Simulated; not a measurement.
# CH5SSb: a spread of methods and bases, part 2 of 2

Gaussian basis; the settings change from run to run. The steps go on from the part before.

## (6) PBE0/def2-TZVPD

Set apart from the defaults: multiplicity 3, D3(BJ) with three-body dispersion.

in.yaml reads:

```yaml
crystal:
  periodic: [false, false, false]
  atoms:
    - {symbol: S, position_ang: [-1.883842, 0.341960, -0.056003]}
    - {symbol: C, position_ang: [-0.090968, 0.479160, -0.135384]}
    - {symbol: Sb, position_ang: [0.764195, -0.992840, 1.225486]}
    - {symbol: H, position_ang: [-2.189759, 1.302867, -0.945316]}
    - {symbol: H, position_ang: [0.245553, 1.457778, 0.207460]}
    - {symbol: H, position_ang: [0.283555, 0.284867, -1.138265]}
    - {symbol: H, position_ang: [2.353194, -0.659091, 0.683910]}
    - {symbol: H, position_ang: [0.610272, -2.271700, 0.102211]}
basis:
  gaussian: {orbitals: def2-TZVPD}
magnetization: {spin_polarized: true, initial_magnetization: 2}
hamiltonian: {xc: {name: PBE0}, dispersion: d3bjatm}
output: {forces: true}
```

The run is started by

```console
$ dft run in.yaml --threads 2 --pin off --events-out ev --progress --plain --max-ram 4352MiB
```

Standard output:

```text
Functional definition: PBE0
  name "PBE0"
  cite "Adamo & Barone, J. Chem. Phys. 110, 6158 (1999) doi:10.1063/1.478522"
  cite "Perdew, Burke & Ernzerhof, Phys. Rev. Lett. 77, 3865 (1996) doi:10.1103/PhysRevLett.77.3865"
  parent pbe
  parameter a = 0.25
  parameter kappa = 0.804
  parameter beta = 0.06672455060314922
  exchange = (1 - a)*pbe_x(kappa = kappa, mu = beta*pi^2/3) + a*exact_x
  correlation = pbe_c(beta = beta)
1227 factors; their error is unknown
mean field evaluation 1: about -18474.1976 eV, gradient 3.7e1 eV
mean field evaluation 2: about -18448.4310 eV, gradient 7.0e1 eV
mean field evaluation 4: about -18477.3348 eV, gradient 2.3e1 eV
mean field evaluation 8: about -18482.0113 eV, gradient 4.7e-1 eV
mean field evaluation 16: about -18482.1951 eV, gradient 2.7e-2 eV
mean field evaluation 32: about -18482.1952 eV, gradient 6.3e-5 eV
mean field evaluation 64: about -18482.0732 eV, gradient 5.2e-4 eV
mean field -18482.19522537 eV, -679.2081468506 hartree, gradient 8.6e-7 eV, S^2 2.006275; 7 other end points of the search recorded, 0 dependent functions left out
the calculation of the forces begins
reference -18482.19527303 eV, -679.2081486018 hartree; 26, 24 occupied and 158, 160 virtual orbitals, 1227 factors
Total energy: -18482.36678919 eV, -679.2144517046 hartree
Atom 0 at    -1.883842     0.341960    -0.056003 Å, force    -0.073825    -0.199704     0.117252 eV/Å
Atom 1 at    -0.090968     0.479160    -0.135384 Å, force    -1.295496     2.011104    -0.781409 eV/Å
Atom 2 at     0.764195    -0.992840     1.225486 Å, force     0.936901    -1.819852     0.128189 eV/Å
Atom 3 at    -2.189759     1.302867    -0.945316 Å, force     0.154932     0.073436    -0.028878 eV/Å
Atom 4 at     0.245553     1.457778     0.207460 Å, force     0.063611     0.059853     0.066515 eV/Å
Atom 5 at     0.283555     0.284867    -1.138265 Å, force     0.430283    -0.521467    -0.178429 eV/Å
Atom 6 at     2.353194    -0.659091     0.683910 Å, force     0.275911     0.589184     0.259839 eV/Å
Atom 7 at     0.610272    -2.271700     0.102211 Å, force    -0.492318    -0.192554     0.416920 eV/Å
Dipole moment:     0.177799     0.181929    -0.065444 e Å
```

Wall time 32 s (2 threads of Arm Neoverse V1, shared host); peak memory 0.56 GiB.

Largest force 2.517 eV/Å, dipole 1.26 D, ⟨S²⟩ 2.006.

## (7) B2PLYP/def2-SVPD

Options: charge -1, multiplicity 2.

in.yaml: that of step 6 with these lines changed.

```diff
@@ -12,5 +12,5 @@
 basis:
-  gaussian: {orbitals: def2-TZVPD}
-magnetization: {spin_polarized: true, initial_magnetization: 2}
-hamiltonian: {xc: {name: PBE0}, dispersion: d3bjatm}
-output: {forces: true}
+  gaussian: {orbitals: def2-SVPD}
+total_charge: -1
+magnetization: {spin_polarized: true, initial_magnetization: 1}
+hamiltonian: {xc: {name: B2PLYP}}
```

Launched as before.

Standard output:

```text
Functional definition: B2PLYP
  name "B2PLYP"
  cite "Grimme, J. Chem. Phys. 124, 034108 (2006) doi:10.1063/1.2148954"
  cite "Becke, Phys. Rev. A 38, 3098 (1988) doi:10.1103/PhysRevA.38.3098"
  cite "Lee, Yang & Parr, Phys. Rev. B 37, 785 (1988) doi:10.1103/PhysRevB.37.785"
  parameter a = 0.53
  parameter c = 0.27
  exchange = (1 - a)*b88_x + a*exact_x
  correlation = (1 - c)*lyp_c + c*(mp2_os + mp2_ss)
1260 factors; integrals over basis functions are off by at most 1.0e-3 eV
mean field evaluation 1: about -18468.0526 eV, gradient 1.1e1 eV
mean field evaluation 2: about -18468.1202 eV, gradient 1.1e1 eV
mean field evaluation 4: about -18468.8716 eV, gradient 1.4e0 eV
mean field evaluation 8: about -18468.8944 eV, gradient 1.4e-1 eV
mean field evaluation 16: about -18468.8977 eV, gradient 2.2e-2 eV
mean field evaluation 32: about -18468.8978 eV, gradient 1.6e-4 eV
mean field evaluation 64: about -18468.8014 eV, gradient 1.6e0 eV
mean field -18468.89783124 eV, -678.7194766295 hartree, gradient 7.8e-6 eV, S^2 0.754570; 6 other end points of the search recorded, 0 dependent functions left out
10 core orbitals not correlated: weight in the atoms' cores, before any rotation towards them, 1.000 or more for the frozen orbitals, at most 0.000 for the correlated occupied ones
reference -18468.89799765 eV, -678.7194827451 hartree; 16, 15 occupied and 93, 94 virtual orbitals, 1260 factors
second order -15.57966912 eV of doubles, -0.00000000 eV of singles
Total energy: -18473.10450832 eV, -678.8740691607 hartree
```

Run time: 17 s. Hardware: 2 threads of Arm Neoverse V1, shared host; peak memory 0.37 GiB.

⟨S²⟩ 0.755.

## (8) BLYP/x2c-TZVPPall

Set apart from the defaults: coordinates scaled by 1.05, D4 dispersion.

in.yaml reads:

```yaml
crystal:
  periodic: [false, false, false]
  atoms:
    - {symbol: S, position_ang: [-1.978034, 0.359058, -0.058803]}
    - {symbol: C, position_ang: [-0.095516, 0.503118, -0.142153]}
    - {symbol: Sb, position_ang: [0.802405, -1.042482, 1.286760]}
    - {symbol: H, position_ang: [-2.299247, 1.368010, -0.992582]}
    - {symbol: H, position_ang: [0.257830, 1.530667, 0.217833]}
    - {symbol: H, position_ang: [0.297733, 0.299110, -1.195178]}
    - {symbol: H, position_ang: [2.470853, -0.692046, 0.718106]}
    - {symbol: H, position_ang: [0.640786, -2.385285, 0.107322]}
basis:
  gaussian: {orbitals: x2c-TZVPPall}
hamiltonian: {xc: {name: BLYP}, dispersion: d4}
output: {forces: true}
```

Launched as before.

Standard output:

```text
Functional definition: BLYP
  name "BLYP"
  cite "Becke, Phys. Rev. A 38, 3098 (1988) doi:10.1103/PhysRevA.38.3098"
  cite "Lee, Yang & Parr, Phys. Rev. B 37, 785 (1988) doi:10.1103/PhysRevB.37.785"
  parameter beta = 0.0042
  parameter a = 0.04918
  parameter b = 0.132
  parameter c = 0.2533
  parameter d = 0.349
  exchange = b88_x(beta = beta)
  correlation = lyp_c(a = a, b = b, c = c, d = d)
1250 factors; their error is unknown
mean field evaluation 1: about -188334.5057 eV, gradient 6.0e1 eV
mean field evaluation 2: about -188304.3154 eV, gradient 1.1e2 eV
mean field evaluation 4: about -188343.2915 eV, gradient 8.9e0 eV
mean field evaluation 8: about -188343.4576 eV, gradient 2.6e-1 eV
mean field evaluation 16: about -188343.4323 eV, gradient 8.7e-3 eV
mean field -188343.43229744 eV, -6921.4934731672 hartree, gradient 2.5e-5 eV, S^2 0.000000; 0 other end points of the search recorded, 0 dependent functions left out
the calculation of the forces begins
reference -188343.43265243 eV, -6921.4934862129 hartree; 39, 39 occupied and 164, 164 virtual orbitals, 1250 factors
Total energy: -188343.82901145 eV, -6921.5080521384 hartree
Relativity: scalar
Atom 0 at    -1.978034     0.359058    -0.058803 Å, force     0.602873     0.832224    -0.752046 eV/Å
Atom 1 at    -0.095516     0.503118    -0.142153 Å, force     0.402024     0.557652    -0.518371 eV/Å
Atom 2 at     0.802405    -1.042482     1.286760 Å, force     0.280823    -0.003902    -0.945215 eV/Å
Atom 3 at    -2.299247     1.368010    -0.992582 Å, force     0.317993    -0.805045     0.751129 eV/Å
Atom 4 at     0.257830     1.530667     0.217833 Å, force    -0.478417    -1.267280    -0.446298 eV/Å
Atom 5 at     0.297733     0.299110    -1.195178 Å, force    -0.540233     0.260803     1.308970 eV/Å
Atom 6 at     2.470853    -0.692046     0.718106 Å, force    -0.667950    -0.131347     0.170434 eV/Å
Atom 7 at     0.640786    -2.385285     0.107322 Å, force     0.082887     0.556895     0.431398 eV/Å
Dipole moment:     0.180015     0.147726    -0.007755 e Å
```

Run time: 3.9 s. Hardware: 2 threads of Arm Neoverse V1, shared host; peak memory 0.25 GiB.

Largest force 1.440 eV/Å, dipole 1.12 D.

## (9) r2SCANh/def2-mTZVP

Set apart from the defaults: a grid of angular degree 11, the search for lower states set to light.

in.yaml reads:

```yaml
crystal:
  periodic: [false, false, false]
  atoms:
    - {symbol: S, position_ang: [-1.883842, 0.341960, -0.056003]}
    - {symbol: C, position_ang: [-0.090968, 0.479160, -0.135384]}
    - {symbol: Sb, position_ang: [0.764195, -0.992840, 1.225486]}
    - {symbol: H, position_ang: [-2.189759, 1.302867, -0.945316]}
    - {symbol: H, position_ang: [0.245553, 1.457778, 0.207460]}
    - {symbol: H, position_ang: [0.283555, 0.284867, -1.138265]}
    - {symbol: H, position_ang: [2.353194, -0.659091, 0.683910]}
    - {symbol: H, position_ang: [0.610272, -2.271700, 0.102211]}
basis:
  gaussian: {orbitals: def2-mTZVP, final_grid: {core_spheres: 5, valence_spheres: 4, degree: 11}}
hamiltonian: {xc: {name: r2SCANh}}
scf: {lower_state_search: light}
output: {forces: true}
```

The command is unchanged.

Standard output:

```text
Functional definition: r2SCANh
  name "r2SCANh"
  cite "Bursch, Neugebauer, Ehlert & Grimme, J. Chem. Phys. 156, 134105 (2022) doi:10.1063/5.0086040"
  cite "Furness, Kaplan, Ning, Perdew & Sun, J. Phys. Chem. Lett. 11, 8208 (2020) doi:10.1021/acs.jpclett.0c02405"
  cite "Furness, Kaplan, Ning, Perdew & Sun, J. Phys. Chem. Lett. 11, 9248 (2020) doi:10.1021/acs.jpclett.0c03077"
  parent r2scan
  parameter a = 0.1
  parameter k0 = 0.174
  parameter k1 = 0.065
  parameter a1 = 4.9479
  exchange = (1 - a)*r2scan_x(k0 = k0, k1 = k1, a1 = a1) + a*exact_x
  correlation = r2scan_c
962 factors; integrals over basis functions are off by at most 1.3e-3 eV
mean field evaluation 1: about -18486.6904 eV, gradient 4.6e1 eV
mean field evaluation 2: about -18477.8949 eV, gradient 6.7e1 eV
mean field evaluation 4: about -18491.6545 eV, gradient 2.0e0 eV
mean field evaluation 8: about -18491.7107 eV, gradient 1.9e-1 eV
mean field evaluation 16: about -18491.7108 eV, gradient 8.6e-5 eV
mean field -18491.71077668 eV, -679.5578369113 hartree, gradient 1.4e-5 eV, S^2 0.000000; 0 other end points of the search recorded, 0 dependent functions left out
the calculation of the forces begins
reference -18491.71078563 eV, -679.5578372402 hartree; 25, 25 occupied and 67, 67 virtual orbitals, 962 factors
Total energy: -18491.71078563 eV, -679.5578372402 hartree
Atom 0 at    -1.883842     0.341960    -0.056003 Å, force    -0.366595    -0.234394     0.216055 eV/Å
Atom 1 at    -0.090968     0.479160    -0.135384 Å, force     0.543549     0.294585    -0.263833 eV/Å
Atom 2 at     0.764195    -0.992840     1.225486 Å, force    -0.007929    -0.168287     0.271901 eV/Å
Atom 3 at    -2.189759     1.302867    -0.945316 Å, force    -0.046832     0.178910    -0.183536 eV/Å
Atom 4 at     0.245553     1.457778     0.207460 Å, force    -0.090796    -0.104653    -0.057883 eV/Å
Atom 5 at     0.283555     0.284867    -1.138265 Å, force    -0.092245     0.037187     0.114040 eV/Å
Atom 6 at     2.353194    -0.659091     0.683910 Å, force     0.066042     0.008251    -0.042146 eV/Å
Atom 7 at     0.610272    -2.271700     0.102211 Å, force    -0.005194    -0.011599    -0.054599 eV/Å
Dipole moment:     0.230374     0.210462    -0.142700 e Å
```

It took 2 s on 2 threads of Arm Neoverse V1, shared host.

Largest force 0.672 eV/Å, dipole 1.65 D.

## (10) The runs in one table

| level | charge | multiplicity | geometry | functions | energy (eV) | time |
| --- | --- | --- | --- | --- | --- | --- |
| wB97X/def2-mTZVPP | 0 | 1 | shaken | 107 | -18485.476 | 6.5 s |
| B97M-V/def2-TZVPP | 0 | 1 | relaxed | 193 | -18489.059 | 74 s |
| B2PLYP/x2c-TZVPPall | 0 | 1 | relaxed | 203 | -188317.406 | 9 s |
| BHLYP/def2-TZVP | 0 | 1 | scaled | 148 | -18488.582 | 3.4 s |
| PBE0/def2-TZVPD | 0 | 3 | relaxed | 184 | -18482.367 | 32 s |
| B2PLYP/def2-SVPD | -1 | 2 | relaxed | 119 | -18473.105 | 17 s |
| BLYP/x2c-TZVPPall | 0 | 1 | scaled | 203 | -188343.829 | 3.9 s |
| r2SCANh/def2-mTZVP | 0 | 1 | relaxed | 92 | -18491.711 | 2 s |

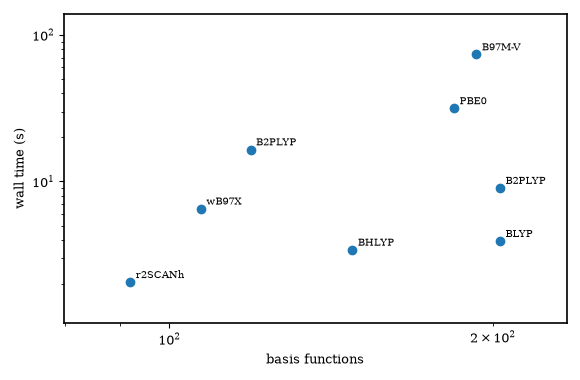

Wall time against the number of basis functions (shared host).

## (11) Outcome

The summary covers parts 1 to 2.

| quantity | value |
| --- | --- |
| runs | 8 |
| quickest | r2SCANh/def2-mTZVP, 2 s |
| slowest | B97M-V/def2-TZVPP, 74 s |
| spread of total energies, same state and geometry | 169828.3 eV |
| dipole, same state and geometry | 1.34 to 1.65 D |

What this shows: B97M-V/def2-TZVPP took 36 times as long as r2SCANh/def2-mTZVP. The jobs differ in tasks and options as well as level. Total energies at one charge and spin differ by 169828 eV between levels, so only differences within one level mean anything. Some of these runs are scalar-relativistic and others not, which shifts the totals of all-electron atoms past neon by eV; core potentials, where a basis has them, take the core out of the total altogether. At the PBE0-D4/def2-TZVP geometry and in the same state, runs without warnings or point charges leave forces up to 0.67 eV/Å (r2SCANh/def2-mTZVP), against 34.7 eV/Å where the atoms were moved.
